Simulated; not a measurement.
# The (100) face of rock-salt TaN (12-atom slab): surface electronic structure

Wanted: the bands by layer, the work function or ionisation potential, and valence spectra of the (100) face of rock-salt TaN (12-atom slab). Spin–orbit coupling is left out of the bands unless a step names it.

Main program and level: unnamed code; DFT, PBEsol, plane-wave PAW, scalar-relativistic; PAW set soft_1.

### 1. The structure

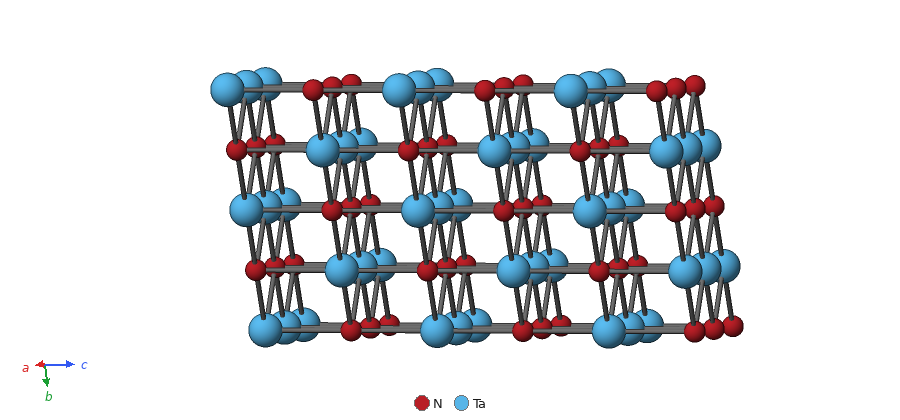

The cell as given, from the side, with the c axis across the page (nitrogen red, tantalum blue). 2×2×1 cells are drawn. Some periodic images of atoms are drawn too.

The cell holds 12 atoms: 6 N and 6 Ta. Cell: a = 3.082 Å, b = 4.358 Å, c = 23.895 Å, α = 90.0°, β = 90.0°, γ = 135.0°. It derives from TaN. How the cell was made: stoichiometric; both faces alike; atoms in the cell: 12. Regions: L1, 2 atoms (1 Ta and 1 N); L2, 2 atoms (1 Ta and 1 N); L3, 2 atoms (1 N and 1 Ta); mid, 2 atoms (1 N and 1 Ta); rest, 4 atoms (2 N and 2 Ta). Vacuum lies along c.

Structure file:

```cif
data_structure
_symmetry_space_group_name_H-M 'P 1'
_symmetry_Int_Tables_number 1
_cell_length_a 3.0816
_cell_length_b 4.3580
_cell_length_c 23.8950
_cell_angle_alpha 90.000
_cell_angle_beta 90.000
_cell_angle_gamma 135.000
_cell_volume 226.91
loop_
_atom_site_label
_atom_site_type_symbol
_atom_site_fract_x
_atom_site_fract_y
_atom_site_fract_z
_atom_site_occupancy
N1 N 0.00000 0.00000 0.72798 1
Ta2 Ta 0.00000 0.50000 0.72798 1
N3 N 0.00000 0.50000 0.63679 1
Ta4 Ta 0.00000 0.00000 0.63679 1
N5 N 0.00000 0.00000 0.54560 1
Ta6 Ta 0.00000 0.50000 0.54560 1
N7 N 0.00000 0.50000 0.45440 1
Ta8 Ta 0.00000 0.00000 0.45440 1
N9 N 0.00000 0.00000 0.36321 1
Ta10 Ta 0.00000 0.50000 0.36321 1
Ta11 Ta 0.00000 0.00000 0.27202 1
N12 N 0.00000 0.50000 0.27202 1
```

### 2. Relaxation

Levels and vacuum steps follow bond lengths, so the atoms are relaxed first. 4 atoms are held to stand for the bulk.

The input, input.yaml:

```yaml
crystal:
  lattice:
    - [3.0815713524, 0.0, 0.0]
    - [-3.0815713524, 3.0815713524, 0.0]
    - [0.0, 0.0, 23.895]
  atoms:
    - { symbol: "N", position: [1.0, 1.0, 0.727976564] }
    - { symbol: Ta, position: [1.0, 0.5, 0.727976564], spin: -0.6 }
    - { symbol: "N", position: [1.0, 0.5, 0.636785938] }
    - { symbol: Ta, position: [1.0, 1.0, 0.636785938], spin: -0.6 }
    - { symbol: "N", position: [1.0, 1.0, 0.545595313] }
    - { symbol: Ta, position: [1.0, 0.5, 0.545595313], spin: -0.6 }
    - { symbol: "N", position: [1.0, 0.5, 0.454404687] }
    - { symbol: Ta, position: [1.0, 1.0, 0.454404687], spin: -0.6 }
    - { symbol: "N", position: [1.0, 1.0, 0.363214062] }
    - { symbol: Ta, position: [1.0, 0.5, 0.363214062], spin: -0.6 }
    - { symbol: Ta, position: [1.0, 1.0, 0.272023436], spin: 0.6 }
    - { symbol: "N", position: [1.0, 0.5, 0.272023436] }
magnetization:
  spin_polarized: true
kpoints:
  mp_grid: { grid: [10, 10, 1] }
scf:
  occupations: { method: fermi_dirac, width: 0.02 }
  n_extra_bands: 11
hamiltonian:
  xc: pbesol
  pseudopotentials: { kind: paw, paw: { folder: soft_1 }, xc_functional: pbe }
output:
  forces: true
  write_potential: true
  volumetric_format: []
relax:
  f_tol: 0.03
  max_steps: 45
  constraints: [{ sites: [4, 5, 6, 7] }]
```

Started as:

```sh
$ dft run input.yaml --threads 4 --pin off --max-ram 11264MiB --backend cpu --events-out ev --progress --plain --runs-dir out
```

Numbers of over 12 decimals in the logs are rounded to 6 here.

Log:

```text
Warning: the band count 65 (scf.n_extra_bands) hosts the net moment |M| = 2.4000 μB (N_el = 108) but caps the reachable moment at 2·n_bands − N_el = 22.0000 μB, below the 68 bands that the automatic rule leaves for it — a moment growing past the seed, or the majority channel's smearing tail, pins there with fewer empty majority states than that count leaves; raise or omit scf.n_extra_bands unless the cap is intended
scf.n_extra_bands = 11 over 54 filled bands (N_el = 108.0): the run solves 65 bands
Engine: dft, x86_64-unknown-linux-gnu
Pseudopotentials: kind: paw
Pseudopotential: N, paw, valence charge 5, recommended cutoff 420 eV (normal), soft_1/N.paw
Pseudopotential: Ta, paw, valence charge 13, recommended cutoff 420 eV (normal), soft_1/Ta.paw
Functional definition: PBEsol
  exchange = pbesol_x
  correlation = pbesol_c
Crystal: 12 atoms, lattice volume = 226.909 Å³
Basis set: ecut = 420 eV, 4439 PW (Γ), exchange–correlation on 48×60×320 points (8 copies of the dense FFT grid, shifted against one another)
Bands: 65, of which v1, the nominal top of the filled ones, is band 54 counted from 1 (53 counted from 0)
Symmetry: 8 space group operations
Space group: P4mm (ITA 99), of the structure as read, at distance tolerance 6.1e-5 Å
Magnetic group: BNS 99.163 (UNI 823), of the structure as read, at distance tolerance 6.1e-5 Å
k-points: 21 of 100
Non-local potential: N, projectors of the file, l = 0: 2, l = 1: 2, l = 2: 1
Non-local potential: Ta, projectors of the file, l = 0: 3, l = 1: 2, l = 2: 2, l = 3: 1
PAW form: soft (Blöchl's): semilocal exchange-correlation on the pseudo side does not see the compensation charge
PAW frozen core: N, regenerated for the run's functional, and the local potential with it (the file was generated under x = pbe(κ = 0.804, μ = 0.219515), c = pbe(β = 0.066725))
PAW frozen core: Ta, regenerated for the run's functional, and the local potential with it (the file was generated under x = pbe(κ = 0.804, μ = 0.219515), c = pbe(β = 0.066725))
PAW one-centre angular grid: N, 110 points (default); XC on 64 Gauss nodes
PAW one-centre angular grid: Ta, 590 points (default); XC on 64 Gauss nodes
Initial density: superposition of atomic densities (neutral atoms: chi_scale 0, normalization atom)
Starting moments: Σ|m| = 3.6 μB on 6 of 12 sites
Initial wavefunctions: pseudopotential atomic-orbital guess
Functional: x = pbesol(κ = 0.804, μ = 0.123457), c = pbesol(β = 0.046)
SCF iter   1: F=—  HF=-61136.739512 eV  |F-HF|=—  |Δ(HF+E_count)|=         —  Δρ=5.83e-2 (↑5.64e-2 ↓5.83e-2)  dr2=5.09e1  dr2_m=1.75e-1  M=-0.554 μB ∫|m|=1.158 μB  β_m=0.30  ethr=3.10e-3  ⟨swp⟩=9.2  Hψ=13090  notcnv=0
Mixer restart at iter 1: flushing history
preconditioner: auto → LDOS  [metal: Δε(μ)=0.037 eV  Ē_g=10.804 eV  σ=0.020 eV  W_gap=0.40  n_scr=54 (ndim 8)  ℏωp=19.1 eV  f_vac=0.384  D(μ)=3.09/eV (n_scr^D=10)]
spin=Collinear: LDOS preconditioning applied to the charge; magnetization (m = ρ↑ − ρ↓) channel mixes plain (no charge-response kernel on spin).
SCF iter   2: F=—  HF=-61127.818135 eV  |F-HF|=—  |Δ(HF+E_count)|=    8.92e0  Δρ=2.80e-2 (↑2.57e-2 ↓2.80e-2)  dr2=1.02e1  dr2_m=8.77e-2  M=-0.596 μB ∫|m|=1.150 μB  β_m=0.41  ethr=3.10e-3  ⟨swp⟩=4.6  Hψ=6071  notcnv=0  defer=173
SCF iter   3: F=—  HF=-61125.747436 eV  |F-HF|=—  |Δ(HF+E_count)|=    2.07e0  Δρ=1.04e-2 (↑8.60e-3 ↓1.04e-2)  dr2=2.68e0  dr2_m=2.69e-2  M=-0.443 μB ∫|m|=0.938 μB  β_m=0.59  ethr=3.10e-3  ⟨swp⟩=4.1  Hψ=5146  notcnv=0  defer=185
SCF iter   4: F=—  HF=-61125.650624 eV  |F-HF|=—  |Δ(HF+E_count)|=   9.68e-2  Δρ=5.00e-3 (↑3.68e-3 ↓5.00e-3)  dr2=2.33e-1  dr2_m=1.05e-2  M=-0.280 μB ∫|m|=0.691 μB  β_m=0.72  ethr=2.48e-3  ⟨swp⟩=2.6  Hψ=3286  notcnv=0  defer=183
SCF iter   5: F=—  HF=-61125.681987 eV  |F-HF|=—  |Δ(HF+E_count)|=         —  Δρ=1.83e-3 (↑1.78e-3 ↓1.83e-3)  dr2=2.77e-2  dr2_m=5.03e-3  M=-0.040 μB ∫|m|=0.312 μB  β_m=0.72  ethr=2.16e-4  ⟨swp⟩=3.4  Hψ=4353  notcnv=0  defer=184
SCF iter   6: F=—  HF=-61125.684093 eV  |F-HF|=—  |Δ(HF+E_count)|=   2.11e-3  Δρ=7.18e-4 (↑7.18e-4 ↓6.95e-4)  dr2=2.21e-3  dr2_m=8.23e-4  M=-0.016 μB ∫|m|=0.225 μB  β_m=0.86  ethr=2.57e-5  ⟨swp⟩=3.5  Hψ=4794  notcnv=0  defer=184
SCF iter   7: F=—  HF=-61125.685742 eV  |F-HF|=—  |Δ(HF+E_count)|=   1.65e-3  Δρ=3.50e-4 (↑3.50e-4 ↓3.03e-4)  dr2=9.53e-4  dr2_m=1.54e-4  M=-0.004 μB ∫|m|=0.159 μB  β_m=0.86  ethr=2.04e-6  ⟨swp⟩=3.1  Hψ=5618  notcnv=0  defer=184
SCF iter   8: F=—  HF=-61125.686258 eV  |F-HF|=—  |Δ(HF+E_count)|=   5.16e-4  Δρ=1.84e-4 (↑1.82e-4 ↓1.84e-4)  dr2=1.47e-4  dr2_m=6.09e-5  M=-0.001 μB ∫|m|=0.122 μB  β_m=0.93  ethr=8.83e-7  ⟨swp⟩=3.2  Hψ=5328  notcnv=0  defer=184
SCF iter   9: F=—  HF=-61125.686672 eV  |F-HF|=—  |Δ(HF+E_count)|=   4.13e-4  Δρ=1.14e-4 (↑1.11e-4 ↓1.14e-4)  dr2=2.27e-5  dr2_m=2.39e-5  M=0.000 μB ∫|m|=0.083 μB  β_m=0.96  ethr=1.36e-7  ⟨swp⟩=3.5  Hψ=5436  notcnv=0  defer=184
SCF iter  10: F=—  HF=-61125.686862 eV  |F-HF|=—  |Δ(HF+E_count)|=   1.90e-4  Δρ=7.68e-5 (↑7.42e-5 ↓7.68e-5)  dr2=6.00e-6  dr2_m=1.12e-5  M=0.000 μB ∫|m|=0.058 μB  β_m=0.98  ethr=2.10e-8  ⟨swp⟩=4.0  Hψ=6132  notcnv=0  defer=184
SCF iter  11: F=—  HF=-61125.687028 eV  |F-HF|=—  |Δ(HF+E_count)|=   1.66e-4  Δρ=3.23e-5 (↑3.00e-5 ↓3.23e-5)  dr2=4.65e-6  dr2_m=1.05e-6  M=-0.000 μB ∫|m|=0.017 μB  β_m=0.88  ethr=5.56e-9  ⟨swp⟩=5.2  Hψ=7382  notcnv=0  defer=184
SCF iter  12: F=—  HF=-61125.687042 eV  |F-HF|=—  |Δ(HF+E_count)|=   1.37e-5  Δρ=8.50e-6 (↑8.31e-6 ↓8.50e-6)  dr2=1.42e-6  dr2_m=5.46e-8  M=0.000 μB ∫|m|=0.003 μB  β_m=0.83  ethr=4.30e-9  ⟨swp⟩=4.2  Hψ=5862  notcnv=0  defer=184
SCF iter  13: F=-61125.687043 eV  HF=-61125.687043 eV  |F-HF|=4.13e-8  |Δ(HF+E_count)|=   7.33e-7  Δρ=2.78e-6 (↑2.78e-6 ↓2.47e-6)  dr2=6.50e-8  dr2_m=9.64e-9  M=0.000 μB ∫|m|=0.000 μB  ethr=1.32e-9  ⟨swp⟩=11.1  Hψ=25215  notcnv=0
WARN: the starting moments were not kept: the SCF closed with an absolute magnetisation of 3.8e-4 μB, where they sum to 3.6 μB in size (6 sites). That is at most 0.1 of that sum. Measured as dr2_m measures the in/out step, that magnetisation stands 5.0e-9 eV from none, at or under the dr2_threshold of 2.3e-5 eV: it is no larger than a step whose dr2_m would equal this threshold. The system may hold no moment; this SC [...]
SCF 1 converged in 13 iterations: F = -61125.687043 eV  dr2 = 6.50e-8
  greatest PAW one-centre occupation: 0.999 electrons in one spin orbital (limit 2), on the Ta atom at site 5 (counted from 0), in its partial waves of l = 0
[...]
SCF iter   5: F=—  HF=-61126.466859 eV  |F-HF|=—  |Δ(HF+E_count)|=   2.04e-4  Δρ=5.40e-5 (↑5.40e-5 ↓5.24e-5)  dr2=1.24e-4  dr2_m=2.66e-8  M=0.000 μB ∫|m|=0.000 μB  β_m=0.81  ethr=1.24e-6  ⟨swp⟩=2.2  Hψ=4055  notcnv=0  defer=200
SCF iter   6: F=—  HF=-61126.466872 eV  |F-HF|=—  |Δ(HF+E_count)|=   1.32e-5  Δρ=2.75e-5 (↑2.75e-5 ↓2.71e-5)  dr2=3.34e-5  dr2_m=2.01e-9  M=0.000 μB ∫|m|=0.000 μB  β_m=0.90  ethr=1.15e-7  ⟨swp⟩=2.8  Hψ=4656  notcnv=0  defer=200
SCF iter   7: F=-61126.466855 eV  HF=-61126.466870 eV  |F-HF|=1.52e-5  |Δ(HF+E_count)|=   1.41e-6  Δρ=1.57e-5 (↑1.57e-5 ↓1.56e-5)  dr2=1.67e-5  dr2_m=6.88e-10  M=0.000 μB ∫|m|=0.000 μB  ethr=2.98e-8  ⟨swp⟩=12.2  Hψ=26819  notcnv=0
the starting moments were not kept: the SCF closed with an absolute magnetisation of 4.8e-5 μB, where they sum to 3.6 μB in size (6 sites). That is at most 0.1 of that sum. Measured as dr2_m measures the in/out step, that magnetisation stands 1.0e-10 eV from none, at or under the dr2_threshold of 3.2e-5 eV: it is no larger than a step whose dr2_m would equal this threshold.
SCF 3 converged in 7 iterations: F = -61126.466855 eV  dr2 = 1.67e-5
relax step   3: F+E_penalty+E_count = -61126.46685530 eV  Δ(F+E_penalty+E_count) = -7.099e-2 eV  max|allowed force component| = 1.462e-1 eV/Å  Δτ_max = 0.0977 Å  (7 SCF iters, dr2 threshold 3.22e-5 eV, accepted)
[...]
relax step   4: F+E_penalty+E_count = -61126.46943484 eV  Δ(F+E_penalty+E_count) = -2.580e-3 eV  max|allowed force component| = 2.539e-2 eV/Å  Δτ_max = 0.0106 Å  (6 SCF iters, dr2 threshold 1.34e-6 eV, accepted)
iter 1 solved again at ethr=8.88e-11 eV; its pass at ethr=3.10e-3 eV (dr2=9.59e-8 eV) is discarded
SCF iter   1: F=—  HF=-61126.469435 eV  |F-HF|=—  |Δ(HF+E_count)|=         —  Δρ=1.70e-6 (↑1.69e-6 ↓1.70e-6)  dr2=9.61e-8  dr2_m=7.68e-10  M=0.000 μB ∫|m|=0.000 μB  β_m=0.65  ethr=8.88e-11  ⟨swp⟩=1.0  Hψ=6637  notcnv=0  defer=200
preconditioner: auto → LDOS  [metal: Δε(μ)=0.006 eV  Ē_g=9.360 eV  σ=0.020 eV  W_gap=0.08  n_scr=26 (ndim 8)  ℏωp=19.1 eV  f_vac=0.401  D(μ)=6.28/eV (n_scr^D=44)]
spin=Collinear: LDOS preconditioning applied to the charge; magnetization (m = ρ↑ − ρ↓) channel mixes plain (no charge-response kernel on spin).
iter 2 did not close the SCF: its close was put off for a magnetic moment that had not settled (scf_convergence_deferred on its scf_iter line)
SCF iter   2: F=-61126.469435 eV  HF=-61126.469435 eV  |F-HF|=1.23e-9  |Δ(HF+E_count)|=   5.52e-9  Δρ=7.94e-7 (↑7.21e-7 ↓7.94e-7)  dr2=4.21e-8  dr2_m=1.42e-10  M=0.000 μB ∫|m|=0.000 μB  β_m=0.65  ethr=8.88e-11  ⟨swp⟩=9.1  Hψ=20373  notcnv=0
SCF iter   3: F=-61126.469435 eV  HF=-61126.469435 eV  |F-HF|=9.39e-9  |Δ(HF+E_count)|=   2.01e-8  Δρ=4.29e-7 (↑4.29e-7 ↓4.12e-7)  dr2=1.41e-8  dr2_m=6.41e-12  M=0.000 μB ∫|m|=0.000 μB  ethr=3.90e-11  ⟨swp⟩=8.9  Hψ=19398  notcnv=0
the starting moments were not kept: the SCF closed with an absolute magnetisation of 9.1e-6 μB, where they sum to 3.6 μB in size (6 sites). That is at most 0.1 of that sum. Measured as dr2_m measures the in/out step, that magnetisation stands 4.5e-12 eV from none, at or under the dr2_threshold of 1.0e-7 eV: it is no larger than a step whose dr2_m would equal this threshold.
SCF 5 converged in 3 iterations: F = -61126.469435 eV  dr2 = 1.41e-8
relax step   5: F+E_penalty+E_count = -61126.46943488 eV  Δ(F+E_penalty+E_count) = -3.583e-8 eV  max|allowed force component| = 2.537e-2 eV/Å  Δτ_max = 0.0000 Å  (3 SCF iters, accepted)
NSCF: frozen V_eff on 21 k-points
the band table was solved once a step of the walk had ended and its energy, with any forces and stress, was formed, with the checks that follow a solve (16399 applications of the Hamiltonian). They found nothing against the state; the energy, forces and stress were not computed again (output.eigenvalues in the input reference)
WARN: The output density's exchange-correlation potential varies sharply where the density is thin. Do not read a vacuum level from v_tot or v_xc, or from such a field of the output density. On a cell that repeats whose density bears no net charge and no dipole along the vacuum's axis use v_es (v_loc + v_h of the components); under efield.dipole_correction with no amplitude use v_es + v_field, which holds any externa [...]
SCF converged after 3 iterations
Magnetization: 0.0000 μB (54.0000 up, 54.0000 down)
Absolute magnetization: 0.0000 μB (∫|ρ↑−ρ↓|, with the PAW one-centre terms)
Spin contamination: 0.0000 ħ² per cell (⟨S²⟩ above its minimum at these occupations)
Per-site moments (μB) at R_I (Å): [(-1.0136488242673645e-6, 0.910848), (1.0346892483113007e-6, 0.855970), (-2.2468075227745832e-7, 0.855970), (4.158990236557829e-7, 0.899671), (5.902864784229495e-8, 0.898837), (-4.104139989696023e-8, 0.897436), (6.017363323729881e-8, 0.898837), (2.5501143299466097e-9, 0.897438), (-1.0747543203315763e-8, 0.855972), (4.4765133395389413e-7, 0.899671), (4.5618902011061726e-7, 0.855972), (-8.880241409177739e-8, 0.910848)]
Free energy (F): -61126.469435 eV
Harris-Foulkes:  -61126.469435 eV  (|F-HF|=9.39e-9)
Internal energy: -61126.461426 eV  (E = F + TS)
E sigma→0 (E₀):  -61126.465430 eV
Entropy (-TS):   -0.008009 eV (-0.667 meV/atom)
Fermi energy:    10.578599 eV
--- Per-component energies (eV) ---
  E_band       = -1439.498279
  E_kinetic    = 3142.276528
  E_local      = -94961.346786  (includes V_loc(G=0)·N_el)
  E_nonlocal   = 158.668938
  E_hartree    = 46414.815497
  E_xc         = -2271.554248
  E_vxc        = -1857.923938  (∫ρ·V_xc dr)
  E_paw        = -49827.249012  (= ΣΔE_a)
  E_vpaw       = -750.764284  (= ΣTr[D̂ρ^β])
  E_aug_tail   = 0.005441  (compensation charges beyond the density's cutoff)
  E_ewald      = 36216.471346
  E_core_change = 1.450870  (= ΣΔE_core)
  E_smearing   = -0.008009  (= −TS)
  E_closure    = 0.000000  (closes the sum)
  Σ components = -61126.469435   (vs F -61126.469435, Δ=0.00e0)
--- Forces (eV/Å), atoms counted from 1 ---
  atom   1  N      0.00000000     0.00000000    -0.00805784
  atom   2  Ta     0.00000000    -0.00000000    -0.01235542
  atom   3  N      0.00000000     0.00000000     0.01892581
  atom   4  Ta     0.00000000     0.00000000    -0.02537039
  atom   5  N      0.00000000     0.00000000     0.98461339
  atom   6  Ta     0.00000000     0.00000000    -1.00201681
  atom   7  N      0.00000000     0.00000000    -0.98466107
  atom   8  Ta    -0.00000000     0.00000000     1.00198528
  atom   9  N      0.00000000    -0.00000000    -0.01893485
  atom  10  Ta    -0.00000000     0.00000000     0.02535834
  atom  11  Ta    -0.00000000     0.00000000     0.01245073
  atom  12  N      0.00000000     0.00000000     0.00806222
  max |Σ_I F_I| component: 6.07e-7 eV/Å
--- Band table (eV; the first three rows and the last of 42) ---
  k-point 0 ↑: bands = [... 50 lower, 7.3077, 7.3077, 8.1308, 8.4183, 8.8204, 8.8204, 9.7798, 9.7798, ... 7 higher]
  k-point 1 ↑: bands = [... 50 lower, 7.3014, 7.9449, 8.6963, 8.9088, 8.9210, 8.9528, 9.7059, 9.7715, ... 7 higher]
  k-point 2 ↑: bands = [... 50 lower, 8.2492, 8.9582, 9.0537, 9.2171, 9.7260, 9.8932, 10.0146, 10.0704, ... 7 higher]
  k-point 20 ↓: bands = [... 50 lower, 7.1839, 7.1839, 9.1967, 9.1967, 11.7772, 11.7772, 12.6279, 12.6279, ... 7 higher]
--- Relaxed structure (5 steps of the walk, 5 accepted, 0 SCFs on fresh bases) ---
  F+E_penalty+E_count = -61126.46943488 eV   max|allowed force component| = 2.537e-2 eV/Å
  atoms:
    - { symbol: N, position: [1.0, 1.0, 0.738442] }
    - { symbol: Ta, position: [1.0, 0.5, 0.723485] }
    - { symbol: N, position: [1.0, 0.5, 0.636644] }
    - { symbol: Ta, position: [1.0, 1.0, 0.640572] }
    - { symbol: N, position: [1.0, 1.0, 0.545595313] }
    - { symbol: Ta, position: [1.0, 0.5, 0.545595313] }
    - { symbol: N, position: [1.0, 0.5, 0.454404687] }
    - { symbol: Ta, position: [1.0, 1.0, 0.454404687] }
    - { symbol: N, position: [1.0, 1.0, 0.363356] }
    - { symbol: Ta, position: [1.0, 0.5, 0.359428] }
    - { symbol: Ta, position: [1.0, 1.0, 0.276514] }
    - { symbol: N, position: [1.0, 0.5, 0.261557] }
```

Elapsed: 30 s, on 4 threads of AMD EPYC 9B45 (Zen 5), shared host; peak memory 0.99 GiB.

[end of part 1 of 3]

[Logs are printed without paths, hosts, clocks, repeated set-up lines and the standing remarks that a program may print on its own settings, such as how far it seeks lower states.]

[Hosts, paths, dates, database ids (printed as entryN), source tags and the programs' standing remarks are cut or masked in the printed files.]

[Maps of the electrostatic potential energy from the program leave out the sawtooth potential of an applied field or a dipole correction, so their vacuum need not be flat; work functions include it.]
